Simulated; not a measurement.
**CoRu3: further runs on a relaxed guess**

Aim: for this structure of CoRu3, see whether it has a gap, which orbitals make up the states near it and how charge is shared, tighten the relaxation and test it by its phonons.

Method: DFT PBE, scalar-relativistic, plane waves, PAW.

4 further runs of the same task are left out: 2 that didn't finish, 2 set aside as unsound or not needed. Runs told in other sessions of the task aren't counted.

## (1) Starting point

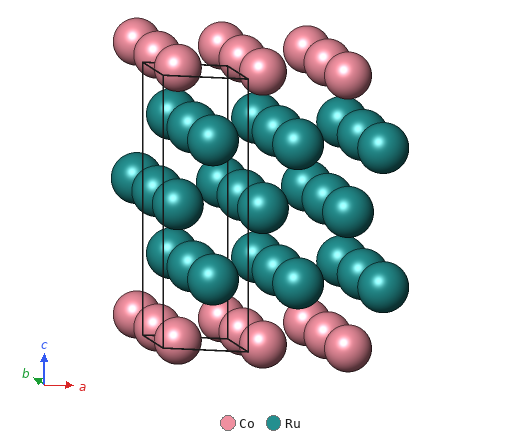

The starting structure, seen slightly off an axis (cobalt pink, ruthenium teal). 3×3×1 cells are drawn. Atoms on the faces are drawn again on the opposite ones.

Coordinates:

```
Co Ru
1.0
     2.69330    0.00000    0.00000
    -1.34665    2.33247    0.00000
     0.00000    0.00000    8.36809
Co Ru
1 3
Direct
  0.33333 0.66667 0.00000
  0.33333 0.66667 0.50000
  0.66667 0.33333 0.24496
  0.66667 0.33333 0.75504
```

It is the end of an earlier relaxation with the same method, from a generated guess; it needn't be the stable form of this composition. At a tolerance of 0.05 Å it has space group P-6m2 (No. 187); it has 13.14 Å³/atom, an uncorrected energy of +0.08 eV/atom over the elements.

## (2) Bands, states and charges

input.yaml reads:

```yaml
crystal:
  lattice:
    - [2.6932999455, 0.0, 0.0]
    - [-1.3466499728, 2.3324661728, 0.0]
    - [0.0, 0.0, 8.3680850171]
  atoms:
    - { symbol: Co, position: [0.3333333333, 0.6666666667, 0.0], spin: 1.49 }
    - { symbol: Ru, position: [0.3333333333, 0.6666666667, 0.5] }
    - { symbol: Ru, position: [0.6666666667, 0.3333333333, 0.2449563847] }
    - { symbol: Ru, position: [0.6666666667, 0.3333333333, 0.7550436153] }
basis:
  ecutwfc: 420
kpoints:
  mp_grid: { grid: [18, 18, 6] }
  band_path:
    path:
      - [[0.0, 0.0, 0.0], [0.5, 0.0, 0.0], [0.33333333, 0.33333333, 0.0], [0.0, 0.0, 0.0], [0.0, 0.0, 0.5], [0.5, 0.0, 0.5], [0.33333333, 0.33333333, 0.5], [0.0, 0.0, 0.5]]
      - [[0.5, 0.0, 0.5], [0.5, 0.0, 0.0]]
      - [[0.33333333, 0.33333333, 0.5], [0.33333333, 0.33333333, 0.0]]
    npoints: 14
hamiltonian:
  xc: pbe
scf:
  occupations: { method: gaussian, width: 0.1 }
  n_extra_bands: 10
output:
  forces: true
  stress: true
  eigenvalues: true
  populations: true
  dos: { projected: true, de: 0.02, nscf_kmesh: { grid: [22, 22, 8] } }
  bader: true
  write_density: true
  write_potential: true
  elf: true
  volumetric_format: npy
magnetization:
  spin_polarized: true
checkpoint:
  read: start.run
  write: ck
  compress: false
  write_wavefunctions: false
  write_every: 100000
```

Run with:

```bash
dft run input.yaml --threads 4 --pin off --max-ram 8192MiB --backend cpu --events-out ev --progress --plain --runs-dir out
```

Log:

```text
Warning: checkpoint.read: spin seed differs: saved 47ca696401ce…, current 9079b7caca35…; the loaded state replaces the seed-built initial guess (but the starting_ns of a DFT+U solve that opens without the state's occupation matrices), so the run may converge into the producing seed's basin, or, where the symmetry group that follows from this deck's starting moments and starting_ns does not hold the saved magnetisation, lose that magnetisation at its first build. Where atoms have moved since the state was saved, this difference can also decide whether moments are moved with them. A self-consistent run of this deck without the state starts from its starting moments and, under a DFT+U term, its starting_ns
Warning: RAYON_NUM_THREADS=4 ignored (pool sized by the plan → 4); use --threads N
scf.n_extra_bands = 10 over 33 filled bands (N_el = 65.0): the run solves 43 bands
Engine: dft, x86_64-unknown-linux-gnu
Pseudopotentials: kind: paw
Pseudopotential: Co, paw, valence charge 17, recommended cutoff 420 eV (normal), Co.paw
Pseudopotential: Ru, paw, valence charge 16, recommended cutoff 420 eV (normal), Ru.paw
Functional definition: PBE
  parameter kappa = 0.804
  parameter beta = 0.06672455060314922
  exchange = pbe_x(kappa = kappa, mu = beta*pi^2/3)
  correlation = pbe_c(beta = beta)
Crystal: 4 atoms, lattice volume = 52.569 Å³
Basis set: ecut = 420 eV, 1053 PW (Γ), exchange–correlation on 40×40×120 points (8 copies of the dense FFT grid, shifted against one another)
Bands: 43, of which v1, the nominal top of the filled ones, is band 33 counted from 1 (32 counted from 0)
Symmetry: 12 space group operations
Space group: P-6m2 (ITA 187), of the structure as read, at distance tolerance 3.7e-5 Å
Magnetic group: BNS 187.209 (UNI 1439), of the structure as read, at distance tolerance 3.7e-5 Å
k-points: 148 of 1944 (time reversal used)
Non-local potential: Co, projectors of the file, l = 0: 3, l = 1: 2, l = 2: 3, l = 3: 1
Non-local potential: Ru, projectors of the file, l = 0: 3, l = 1: 2, l = 2: 2, l = 3: 1
PAW form: soft (Blöchl's): semilocal exchange-correlation on the pseudo side does not see the compensation charge
PAW one-centre angular grid: Co, 590 points (default); XC on 64 Gauss nodes
PAW one-centre angular grid: Ru, 590 points (default); XC on 64 Gauss nodes
Initial density: read from a saved state, or passed on in memory by an earlier SCF of this step, an earlier step, the calling program or the single point that the run made first
Stability of the state it starts from, as read at its close in the collinear treatment: not read negative (Ritz values of 1 − χ₀K, real part plus size of imaginary part, from 0.36 to 1.3, by its mixing steps under the symmetry group of the SCF that read it); its run was given moments
Starting moments: Σ|m| = 1.49 μB on 1 of 4 sites; this step starts from the density that it was given
Initial wavefunctions: pseudopotential atomic-orbital guess
Functional: x = pbe(κ = 0.804, μ = 0.2195149727645171), c = pbe(β = 0.06672455060314922)
iter 1 solved again at ethr=7.96e-8 eV; its pass at ethr=3.10e-3 eV (dr2=5.17e-5 eV) is discarded
SCF iter   1: F=—  HF=-22761.925723 eV  |F-HF|=—  |Δ(HF+E_count)|=         —  Δρ=8.77e-7 (↑8.73e-7 ↓8.77e-7)  dr2=2.32e-9  dr2_m=6.76e-12  M=1.285 μB ∫|m|=1.675 μB  β_m=0.30  ethr=7.96e-8  ⟨swp⟩=3.2  Hψ=79691  notcnv=0
eigensolver tolerance schedule: the retry pair's looser diagonalisation over-reported the residual by 22254.34 of it (diagonalisation noise at 1.33 of the residual, at the tolerance the schedule requests for it); recorded, not acted on — ethr = c·dr2/N_el stays at c = 1.0e-1
preconditioner: auto → Kerker (q_TF=auto, 2.827 Å⁻¹)  [metal: Δε(μ)=0.004 eV  Ē_g=7.869 eV  σ=0.100 eV  W_gap=0.02  n_scr=24 (ndim 8)  ℏωp=29.4 eV  f_vac=0.000  D(μ)=3.84/eV (n_scr^D=50)]
spin=Collinear: Kerker preconditioning applied to the charge; magnetization (m = ρ↑ − ρ↓) channel mixes plain (no charge-response kernel on spin).
SCF iter   2: F=-22761.925723 eV  HF=-22761.925723 eV  |F-HF|=1.18e-8  |Δ(HF+E_count)|=   2.20e-8  Δρ=2.85e-6 (↑1.44e-6 ↓2.85e-6)  dr2=1.24e-8  dr2_m=2.53e-10  M=1.285 μB ∫|m|=1.675 μB  ethr=3.58e-12  ⟨swp⟩=10.7  Hψ=77217  notcnv=0
SCF 1 converged in 2 iterations: F = -22761.925723 eV  dr2 = 1.24e-8
NSCF: frozen V_eff on 129 k-points
NSCF: frozen V_eff on 260 k-points
SCF converged after 2 iterations
Magnetization: 1.2851 μB (33.1425 up, 31.8575 down)
Absolute magnetization: 1.6760 μB (∫|ρ↑−ρ↓|, with the PAW one-centre terms)
Spin contamination: 0.1624 ħ² per cell (⟨S²⟩ above its minimum at these occupations)
Per-site moments (μB) at R_I (Å): [(1.3511916820038756, 1.061312070175261), (-0.09216700561060996, 1.089256085843857), (0.04664324524246867, 1.061312070175261), (0.04664324524246883, 1.0613120701752612)]
Free energy (F): -22761.925723 eV
Harris-Foulkes:  -22761.925723 eV  (|F-HF|=1.18e-8)
Internal energy: -22761.906539 eV  (E = F + TS)
E sigma→0 (E₀):  -22761.916131 eV
Entropy (-TS):   -0.019184 eV (-4.796 meV/atom)
Fermi energy:    22.015453 eV
--- Per-component energies (eV) ---
  E_band       = -417.590016
  E_kinetic    = 1995.049460
  E_local      = -6830.415557  (includes V_loc(G=0)·N_el)
  E_nonlocal   = 1483.335549
  E_hartree    = 2504.874556
  E_xc         = -730.330561
  E_vxc        = -922.437913  (∫ρ·V_xc dr)
  E_paw        = -11896.938861  (= ΣΔE_a)
  E_vpaw       = -1152.875067  (= ΣTr[D̂ρ^β])
  E_aug_tail   = -0.000551  (compensation charges beyond the density's cutoff)
  E_ewald      = -9287.480575
  E_smearing   = -0.019184  (= −TS)
  E_closure    = -0.000000  (closes the sum)
  Σ components = -22761.925723   (vs F -22761.925723, Δ=0.00e0)
--- Forces (eV/Å), atoms counted from 1 ---
  atom   1  Co     0.00000000     0.00000000     0.00000000
  atom   2  Ru     0.00000000     0.00000000     0.00000000
  atom   3  Ru    -0.00000000    -0.00000000    -0.00000064
  atom   4  Ru    -0.00000000    -0.00000000     0.00000064
  max |Σ_I F_I| component: 5.55e-17 eV/Å
--- Stress (GPa, compression-positive) ---
        0.001456       0.000000       0.000000
        0.000000       0.001456       0.000000
        0.000000       0.000000      -0.002102
  P = ⅓ Tr σ = 0.0003 GPa (0.003 kbar)
--- Band table (eV; the first three rows and the last of 296) ---
  k-point 0 ↑: bands = ["-73.8342", "-51.1102", "-50.9798", "-50.9349", "-37.1384", "-37.0177", "-37.0177", "-21.4581", "-20.9961", "-20.6527", "-20.6527", "-20.6083", "-20.5375", "-20.5375", "-20.5037", "-20.5037", "13.8941", "15.7782", "15.9037", "16.3523", "19.2481", "19.2481", "19.2816", "19.2816", "19.2958", "19.3731", "19.5154", "19.5154", "19.7376", "20.0601", "20.0601", "20.3092", "20.3092", "21.7459", "21.7459", "22.5231", "22.5231", "23.0987", "23.0987", "23.2136", "31.4880", "36.2553", "36.9073"]
  k-point 1 ↑: bands = ["-73.8342", "-51.1102", "-50.9797", "-50.9350", "-37.1384", "-37.0177", "-37.0177", "-21.4589", "-20.9942", "-20.6528", "-20.6528", "-20.6094", "-20.5375", "-20.5375", "-20.5037", "-20.5037", "13.9719", "15.5071", "15.9144", "16.4593", "19.1890", "19.1890", "19.2156", "19.3591", "19.3591", "19.4937", "19.4937", "19.6938", "19.7537", "20.0102", "20.0102", "20.4042", "20.4042", "21.6621", "21.6621", "22.5515", "22.5515", "22.9314", "23.1134", "23.1134", "31.8323", "36.1575", "36.8705"]
  k-point 2 ↑: bands = ["-73.8342", "-51.1103", "-50.9795", "-50.9351", "-37.1384", "-37.0177", "-37.0177", "-21.4605", "-20.9904", "-20.6528", "-20.6528", "-20.6116", "-20.5374", "-20.5374", "-20.5038", "-20.5038", "14.1995", "15.0307", "15.9325", "16.5469", "19.1563", "19.1563", "19.2604", "19.3445", "19.3445", "19.5751", "19.5751", "19.6321", "19.8948", "19.8948", "20.4388", "20.5951", "20.5951", "21.4796", "21.4796", "22.2197", "22.5982", "22.5982", "23.1418", "23.1418", "32.6907", "35.6473", "36.7132"]
  k-point 147 ↓: bands = ["-72.2085", "-51.0105", "-50.8111", "-50.8111", "-35.6005", "-35.4938", "-35.4926", "-21.3591", "-21.3024", "-21.2816", "-21.0329", "-21.0287", "-20.9628", "-20.8285", "-20.7805", "-20.7078", "16.8255", "17.4772", "17.6333", "17.7677", "18.0487", "18.0751", "18.5494", "18.7033", "19.1513", "19.2922", "19.9597", "20.1937", "20.7913", "21.3375", "22.2432", "22.2486", "22.7288", "23.0476", "23.1170", "23.1751", "27.6116", "28.5135", "28.8629", "29.6410", "29.7963", "30.2122", "33.6817"]
--- Löwdin populations: 4 sites ---
  site symbol       q [e]    m [muB]
     0     Co     16.6168     1.3391
     1     Ru     15.9022    -0.1183
     2     Ru     16.0093     0.0511
     3     Ru     16.0093     0.0511
  spilling = 0.007112 (of n_electrons = 65.000000)
--- Bader charges: 4 sites ---
  site symbol  charge [e]  shift [e]    m [muB]
     0     Co      0.1205     0.0021     1.3261
     1     Ru      0.0192     0.0000    -0.1003
     2     Ru     -0.0699     0.0011     0.0296
     3     Ru     -0.0699     0.0011     0.0296
  estimated error of the sums over rays = 3.4e-4 e
```

It took 82 s on 4 threads of Intel Xeon at 2.50GHz (Skylake/Cascade Lake), shared host; peak memory 0.8 GiB.

start.run is the saved state of the run that this one goes on from.

Site by site:

| atom | moment in the atom's sphere (μB) | Löwdin electrons | Bader charge (e) | Bader volume (Å³) |
| --- | --- | --- | --- | --- |
| Co1 | 1.35 | 16.62 | +0.12 | 11.2 |
| Ru2 | -0.09 | 15.90 | +0.02 | 13.4 |
| Ru3 | 0.05 | 16.01 | -0.07 | 14.0 |
| Ru4 | 0.05 | 16.01 | -0.07 | 14.0 |

The Löwdin counts miss 0.46 of the 65 electrons, which the atomic orbitals do not span, so they are no charges.

From bands.tsv, the levels nearest the Fermi level at the path's corners, in eV from the Fermi level:

```
point  band 31 up  band 30 dn  band 32 up  band 31 dn  band 33 up  band 32 dn  band 34 up  band 33 dn
    Γ       -1.96       -1.20       -1.71       -1.18       -1.71       -1.08       -0.27       -1.08
    M       -0.40        0.19        0.38        0.50        1.41        0.65        1.56        1.53
    K       -1.13       -0.96       -0.55       -0.44        0.49        0.70        0.88        0.98
    Γ       -1.96       -1.20       -1.71       -1.18       -1.71       -1.08       -0.27       -1.08
    A       -1.31       -1.26       -1.31       -0.68       -0.76       -0.51       -0.65       -0.50
    L       -0.02        0.56        0.40        0.56        0.93        0.68        1.57        0.97
    H       -0.54       -0.68       -0.47        0.23        0.05        0.23        0.63        0.71
    A       -1.31       -1.26       -1.31       -0.68       -0.76       -0.51       -0.65       -0.50
    L       -0.02        0.56        0.40        0.56        0.93        0.68        1.57        0.97
    M       -0.40        0.19        0.38        0.50        1.41        0.65        1.56        1.53
    H       -0.54       -0.68       -0.47        0.23        0.05        0.23        0.63        0.71
    K       -1.13       -0.96       -0.55       -0.44        0.49        0.70        0.88        0.98
```

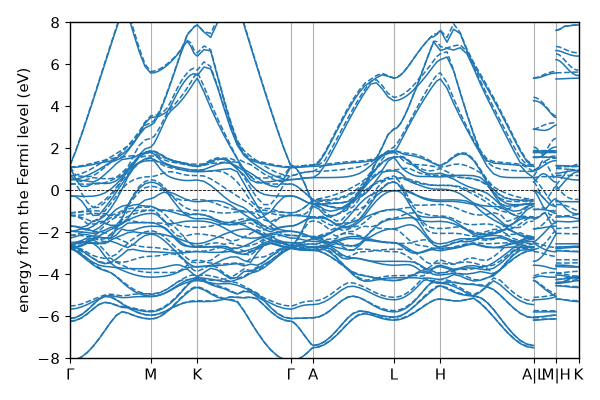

Bands along the path. Spin down is dashed. Deeper bands lie below the window drawn.

Counts of states by energy window (eV from the Fermi level), total and by projection:

| from | to | total | Co 3d | Ru 5s | Ru 4d |
| --- | --- | --- | --- | --- | --- |
| -8 | -7 | 0.21 | 0.00 | 0.13 | 0.00 |
| -7 | -6 | 0.67 | 0.01 | 0.31 | 0.20 |
| -6 | -5 | 4.50 | 0.17 | 0.65 | 3.40 |
| -5 | -4 | 4.67 | 0.50 | 0.34 | 3.61 |
| -4 | -3 | 4.79 | 1.08 | 0.21 | 3.32 |
| -3 | -2 | 6.93 | 1.98 | 0.23 | 4.52 |
| -2 | -1 | 6.39 | 2.25 | 0.22 | 3.71 |
| -1 | 0 | 4.82 | 1.80 | 0.15 | 2.68 |
| 0 | 1 | 4.81 | 1.38 | 0.12 | 3.18 |
| 1 | 2 | 4.59 | 0.57 | 0.19 | 3.70 |
| 2 | 3 | 1.18 | 0.07 | 0.27 | 0.57 |
| 3 | 4 | 1.09 | 0.05 | 0.32 | 0.34 |
| 4 | 5 | 0.96 | 0.03 | 0.28 | 0.18 |
| 5 | 6 | 0.85 | 0.02 | 0.22 | 0.11 |

Below -8 eV lie 32 or so more states.

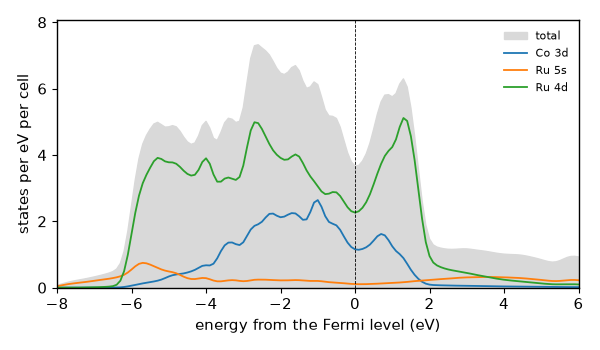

Total and projected density of states, smoothed over about 0.40 eV.

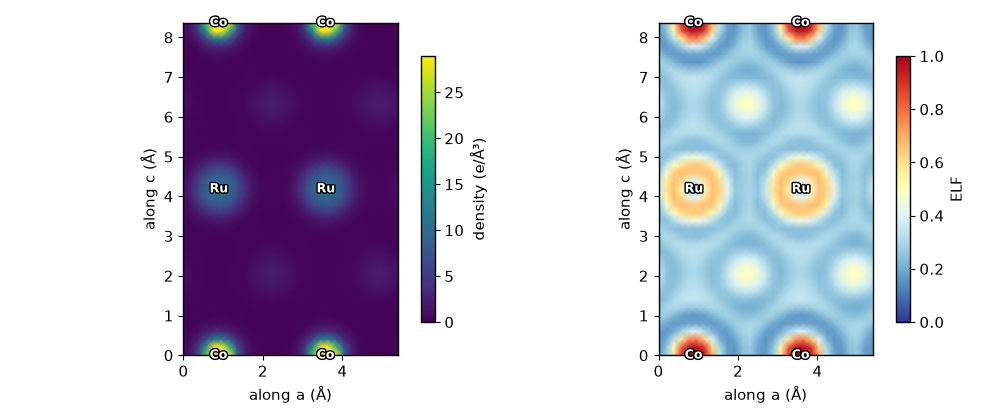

Density (left) and ELF (right) in a lattice plane of the grid's cell (edges 2.69 and 8.37 Å, at 0.667 of the third edge), which holds Co and Ru. Only atoms in the plane are labelled; the density scale stops at 28.96 e/Å³. Both are smooth fields of the valence electrons: close to the nuclei they are not physical.

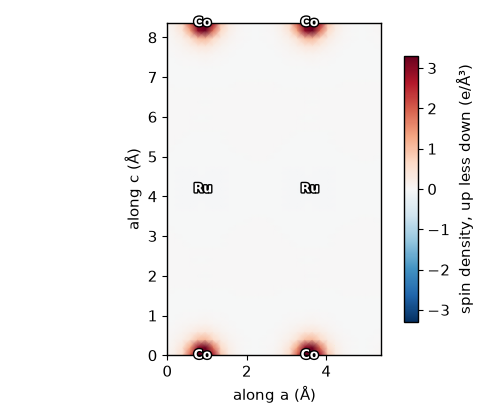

Spin density in a lattice plane of the grid's cell (edges 2.69 and 8.37 Å, at 0.667 of the third edge), which holds Co and Ru.

(Continued in part 2 of 3.)
